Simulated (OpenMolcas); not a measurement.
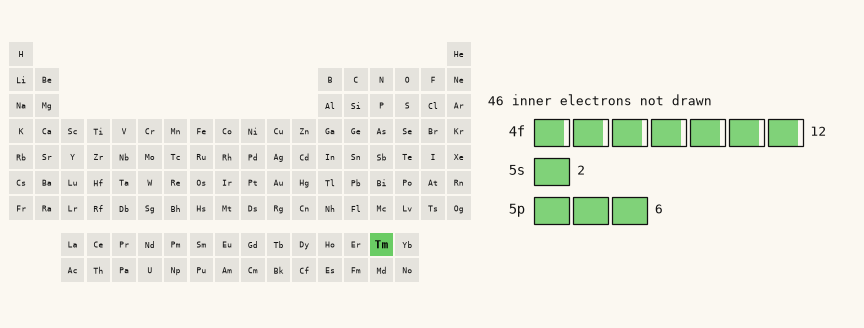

Left, the place of thulium in the periodic table; right, the outer shells of the leading configuration of the lowest level: a box for each of the 2l + 1 orbitals, shaded by the share of the shell that is filled, with the electron count at the right.

Multiconfigurational calculation for Tm³⁺ (part 1 of 2)

Tm³⁺, among 6 point charges of −1.5 e at 2.67 Å, octahedron (Oh), whose field is part of the energies. Computed at this level: state-averaged CASSCF, active space 12 electrons in the shell 4f, basis ANO-RCC-VTZP, DKH2 scalar Hamiltonian, spin-orbit coupling by RASSI with atomic mean-field integrals (OpenMolcas).

## Results in brief

- outcome: converged
- energy of the lowest spin-free term: −13558.74119 hartree
- energy of the lowest spin-orbit level: −13558.77291 hartree
- largest spread among components of a term: 0.0 cm⁻¹
- hardware: 1 thread of Arm Neoverse V1, 24 GiB of memory available, shared host
- wall time: 13 s

## Notes

Without dynamic correlation the splittings between terms come out too large, often by 20 to 50 %. Caveats: point charges have no covalency.

## Input file
```
&GATEWAY
Coord
1

Tm 0.0 0.0 0.0
Basis=ANO-RCC-VTZP
Group=XYZ
NoMove
AngMom=0.0 0.0 0.0
AMFI
XField
3 Angstrom 0
2.670000 0.000000 0.000000 -1.500000
0.000000 2.670000 0.000000 -1.500000
0.000000 0.000000 2.670000 -1.500000
&SEWARD
&RASSCF
FileOrb=start.orb
Symmetry=1
Spin=3
nActEl=12 0 0
Inactive=15 12
Ras2=0 7
CIRoot=21 21 1
SDav=21
CIMx=300
Iter=120 100
PrWF=0.3
OrbListing=Nothing
MaxOrb=0
>>> COPY $Project.JobIph JOB001
&RASSCF
FileOrb=start.orb
Symmetry=1
Spin=1
nActEl=12 0 0
Inactive=15 12
Ras2=0 7
CIRoot=28 28 1
SDav=28
CIMx=300
Iter=120 100
PrWF=0.3
OrbListing=Nothing
MaxOrb=0
CIOnly
>>> COPY $Project.JobIph JOB002
&RASSI
NrOfJobIphs=2 21 27
1 2 3 4 5 6 7 8 9 10 11 12 13 14 15 16 17 18 19 20 21
1 2 3 4 5 6 7 8 9 10 11 12 13 14 15 16 17 18 19 20 21 22 23 24 25 26 27
IphNames
JOB001
JOB002
EJob
SpinOrbit
DIPRint=1.0
SOCoupling=1000.0
Subsets=2
Property=9
'ANGMOM' 1 'ANGMOM' 2 'ANGMOM' 3 'MLTPL  1' 1 'MLTPL  1' 2 'MLTPL  1' 3
'AMFI' 1 'AMFI' 2 'AMFI' 3
SOProperty=3
'ANGMOM' 1 'ANGMOM' 2 'ANGMOM' 3
```

The file start.orb holds starting orbitals from an earlier step. A driver script formed the levels outside the program, from RASSI's spin-orbit matrix and the active-space energies, averaged over the components of each term or state.

Command:
```bash
OMP_NUM_THREADS=1 MOLCAS_MEM=2252 MOLCAS_PROJECT=a pymolcas a.inp > a.log  # once for each step of the input, in one work folder
```

## The program's output (extracts)
```
--- SEWARD ---
Basis set label: TM.ANO-RCC...8S7P5D3F2G1H.

      Electronic valence basis set:
      ------------------
      Associated Effective Charge  69.000000 au
      Associated Actual Charge     69.000000 au
      Nuclear Model: Point charge

      Shell  nPrim  nBasis  Cartesian Spherical Contaminant
         s      25       8        X
         p      22       7        X
         d      15       5                 X
         f      11       3                 X
         g       4       2                 X
         h       2       1                 X
                  Relativistic Douglas-Kroll-Hess integrals:
                    - DKH order of Hamiltonian: 2
                    - DKH order of Properties : 0
                  Atomic mean-field integrals
--- RASSCF ---
Wave function specifications:
      -----------------------------

      Number of closed shell electrons          54
      Number of electrons in active shells      12
      Max number of holes in RAS1 space          0
      Max nr of electrons in RAS3 space          0
      Number of inactive orbitals               27
      Number of active orbitals                  7
      Number of secondary orbitals              70
      Spin quantum number                      1.0
      State symmetry                             1
Orbital specifications:
      -----------------------

      Symmetry species                           1   2
                                                ag  au
      Frozen orbitals                            0   0
      Inactive orbitals                         15  12
      Active orbitals                            0   7
      RAS1 orbitals                              0   0
      RAS2 orbitals                              0   7
      RAS3 orbitals                              0   0
      Secondary orbitals                        36  34
      Deleted orbitals                           0   0
      Number of basis functions                 51  53
      Number of CSFs                            21
      Number of root(s) required                21
      Iter CI   SX   CI       RASSCF       Energy    max ROT     max BLB   max BLB  Level Ln srch  Step   QN
          iter iter root      energy       change     param      element    value   shift minimum  type update
 Nr of preliminary CI iterations:   1
      Total energies have been shifted. Add               -13000.00 au
        1   1   11    0  -558.52139474    0.00E+00  -7.25E-02   16  32 2  4.29E-01*  0.02   0.00    SX    NO
        2   1   13    0  -558.55082298   -2.94E-02* -7.45E-02   14  30 2 -4.38E-01*  0.00   0.00    SX    NO
        3   1   11    0  -558.49470273    5.61E-02* -7.83E-02   14  30 2  5.39E-01*  0.04   0.00    SX    NO
        4   1   13    0  -558.48486979    9.83E-03*  8.40E-02   14  30 2 -5.20E-01*  0.00   0.00    SX    NO
        5   1   10    0  -558.43030690    5.46E-02* -2.61E-02   14  30 2  6.19E-01*  0.07   0.48    LS   YES
        6   1   12    0  -558.65923913   -2.29E-01* -3.44E-02   14  30 2  2.49E-01*  0.00   1.68    SX   YES
        7   1   13    0  -558.67699022   -1.78E-02*  2.83E-02   14  30 2 -1.87E-01*  0.00   0.56    SX   YES
        8   1   12    0  -558.68160266   -4.61E-03* -2.64E-02   14  30 2  1.76E-01*  0.00   0.53    SX   YES
        9   1   13    0  -558.68568322   -4.08E-03*  2.45E-02   14  30 2 -1.55E-01*  0.00   0.52    SX   YES
       10   1   12    0  -558.68677320   -1.09E-03*  2.36E-02   14  30 2  1.54E-01*  0.00   0.51    SX   YES
       11   1   13    0  -558.68856506   -1.79E-03* -2.29E-02   14  30 2 -1.43E-01*  0.00   0.51    SX   YES
       12   1   12    0  -558.68876083   -1.96E-04* -2.24E-02   14  30 2  1.45E-01*  0.00   0.50    SX   YES
       13   1   13    0  -558.68981272   -1.05E-03* -2.21E-02   14  30 2 -1.37E-01*  0.00   0.51    SX   YES
       14   1   12    0  -558.68967232    1.40E-04*  1.59E-02   14  30 2  1.41E-01*  0.00   0.50    SX   YES
       15   1   12    0  -558.70147532   -1.18E-02* -4.80E-03   14  30 2 -6.06E-02*  0.00   0.69    QN   YES
       16   1    8    0  -558.70428798   -2.81E-03* -1.64E-04   14  37 2  8.36E-04*  0.00   0.99    QN   YES
       17   1    7    0  -558.70428976   -1.78E-06* -3.16E-05   15  18 1 -1.84E-04*  0.00   1.10    QN   YES
       18   1    5    0  -558.70428981   -5.19E-08* -1.98E-06    9  18 1  2.30E-05   0.00   1.03    QN   YES
       19   1    3    0  -558.70428981   -2.36E-10  -1.95E-07    9  18 1  1.66E-06   0.00   1.05    QN   YES
      Convergence after 19 iterations
       20   1    3    0  -558.70428981    2.18E-11  -1.95E-07   16  25 2  1.43E-07   0.00   1.05    QN   YES
      Natural orbitals and occupation numbers for root  1
      sym 2:   1.361540   1.683365   1.361540   1.955094   2.000000   1.955094   1.683365
      Natural orbitals and occupation numbers for root  2
      sym 2:   1.343662   2.000000   1.923527   1.923527   1.343662   1.732812   1.732812
      Natural orbitals and occupation numbers for root  3
      sym 2:   1.950889   1.950889   2.000000   1.360479   1.688632   1.688632   1.360479
::    RASSCF root number  1 Total energy: -13558.74118522
::    RASSCF root number  2 Total energy: -13558.74118522
::    RASSCF root number  3 Total energy: -13558.74118522
::    RASSCF root number  4 Total energy: -13558.74108163
::    RASSCF root number  5 Total energy: -13558.74108163
::    RASSCF root number  6 Total energy: -13558.74068480
::    RASSCF root number  7 Total energy: -13558.74068480
::    RASSCF root number  8 Total energy: -13558.74068480
::    RASSCF root number  9 Total energy: -13558.74045928
::    RASSCF root number 10 Total energy: -13558.74045928
::    RASSCF root number 11 Total energy: -13558.74045928
::    RASSCF root number 12 Total energy: -13558.70446728
::    RASSCF root number 13 Total energy: -13558.70432774
::    RASSCF root number 14 Total energy: -13558.70432774
::    RASSCF root number 15 Total energy: -13558.70432774
::    RASSCF root number 16 Total energy: -13558.70418183
::    RASSCF root number 17 Total energy: -13558.70418183
::    RASSCF root number 18 Total energy: -13558.70418183
::    RASSCF root number 19 Total energy: -13558.57031295
::    RASSCF root number 20 Total energy: -13558.57031295
::    RASSCF root number 21 Total energy: -13558.57031295
--- RASSCF ---
Wave function specifications:
      -----------------------------

      Number of closed shell electrons          54
      Number of electrons in active shells      12
      Max number of holes in RAS1 space          0
      Max nr of electrons in RAS3 space          0
      Number of inactive orbitals               27
      Number of active orbitals                  7
      Number of secondary orbitals              70
      Spin quantum number                      0.0
      State symmetry                             1
Orbital specifications:
      -----------------------

      Symmetry species                           1   2
                                                ag  au
      Frozen orbitals                            0   0
      Inactive orbitals                         15  12
      Active orbitals                            0   7
      RAS1 orbitals                              0   0
      RAS2 orbitals                              0   7
      RAS3 orbitals                              0   0
      Secondary orbitals                        36  34
      Deleted orbitals                           0   0
      Number of basis functions                 51  53
      Number of CSFs                            28
      Number of root(s) required                28
      Iter CI   SX   CI       RASSCF       Energy    max ROT     max BLB   max BLB  Level Ln srch  Step   QN
          iter iter root      energy       change     param      element    value   shift minimum  type update
 Nr of preliminary CI iterations:   1
        1   1    0    0-13558.61839717    0.00E+00   0.00E+00   17  33 2 -7.77E-03*  0.00   0.00    SX    NO
      Natural orbitals and occupation numbers for root  1
      sym 2:   1.831161   1.968731   1.999980   1.198663   1.963806   1.850591   1.187068
      Natural orbitals and occupation numbers for root  2
      sym 2:   1.243130   1.991347   1.999729   1.211973   1.993015   1.800823   1.759982
      Natural orbitals and occupation numbers for root  3
      sym 2:   1.281785   1.989727   1.185787   1.838000   1.997480   1.712511   1.994710
::    RASSCF root number  1 Total energy: -13558.69983219
::    RASSCF root number  2 Total energy: -13558.69983219
::    RASSCF root number  3 Total energy: -13558.69983219
::    RASSCF root number  4 Total energy: -13558.69911434
::    RASSCF root number  5 Total energy: -13558.69911434
::    RASSCF root number  6 Total energy: -13558.69892742
::    RASSCF root number  7 Total energy: -13558.69892742
::    RASSCF root number  8 Total energy: -13558.69892742
::    RASSCF root number  9 Total energy: -13558.69866598
::    RASSCF root number 10 Total energy: -13558.61239777
::    RASSCF root number 11 Total energy: -13558.61239777
::    RASSCF root number 12 Total energy: -13558.61179208
::    RASSCF root number 13 Total energy: -13558.61179208
::    RASSCF root number 14 Total energy: -13558.61179208
::    RASSCF root number 15 Total energy: -13558.58509434
::    RASSCF root number 16 Total energy: -13558.58509434
::    RASSCF root number 17 Total energy: -13558.58505180
::    RASSCF root number 18 Total energy: -13558.58505180
::    RASSCF root number 19 Total energy: -13558.58505180
::    RASSCF root number 20 Total energy: -13558.58491882
::    RASSCF root number 21 Total energy: -13558.58448411
::    RASSCF root number 22 Total energy: -13558.58448411
::    RASSCF root number 23 Total energy: -13558.58448411
::    RASSCF root number 24 Total energy: -13558.58436220
::    RASSCF root number 25 Total energy: -13558.58436220
::    RASSCF root number 26 Total energy: -13558.58436220
::    RASSCF root number 27 Total energy: -13558.58425538
::    RASSCF root number 28 Total energy: -13558.36071817
```

(Continued in part 2.)
